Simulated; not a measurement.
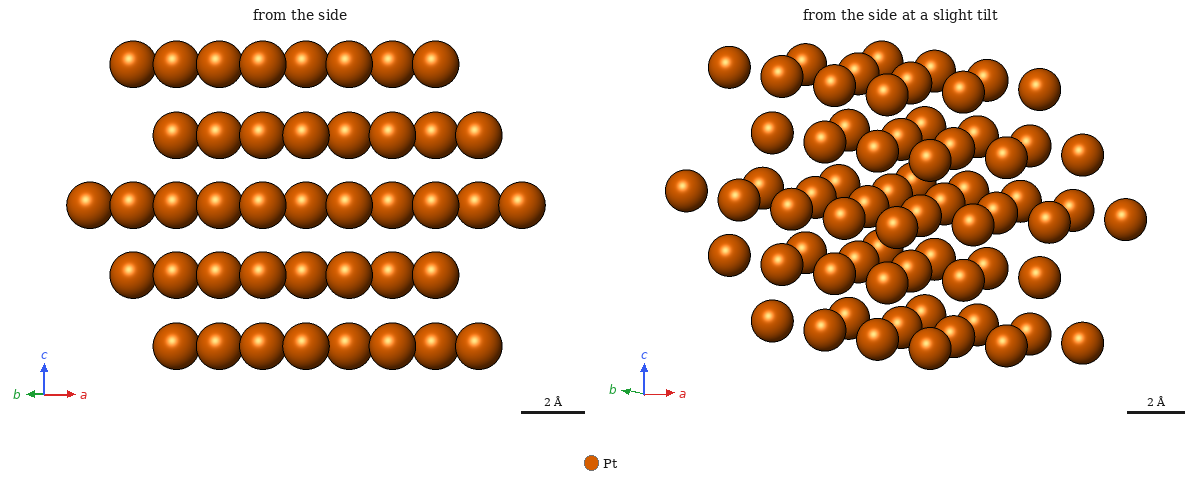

A spheres-only picture of a periodic slab, seen from the side and from the side at a slight tilt. The surface normal points up in side views; the vacuum is left out. 3×4 cells are drawn in the plane, with atoms at the edges repeated.

The cell holds 5 Pt. The slab was cut from bulk Pt (Fm-3m).

Question: What is the slab's thickness, atom centre to atom centre?

Answer: About 9 Å from the lowest to the highest atom.

Question: Go down through the slab and list the planes.

Answer: Five planes: Pt / Pt / Pt / Pt / Pt.

Question: Along which plane was the crystal cut?

Answer: (1 1 1).

Computational set-up: DFT LDA, scalar-relativistic, plane waves, PAW, plane waves to 420 eV, 15×15×1 k-points, Gaussian smearing of 0.1 eV, no spin polarisation.

Question: Estimate the work function for the two faces.

Answer: 6.05 eV on both faces.

The structure comes from a structure based on an entry of the Materials Project, from which, or from its relaxed cell, a slab was cut. The atoms were relaxed in a fixed cell with DFT LDA, scalar-relativistic, plane waves, PAW.

Cost: the LDA relaxation behind this (5 atoms in its input) needed 27 s (wall time) on 4 threads of Arm Neoverse V2, with a peak memory of 0.54 GiB. Launch command: `dft run input.yaml --threads 4 --pin off --max-ram 8192MiB --backend cpu --events-out ev --progress --plain --runs-dir out`. The host was shared with other jobs. The program was a development build.
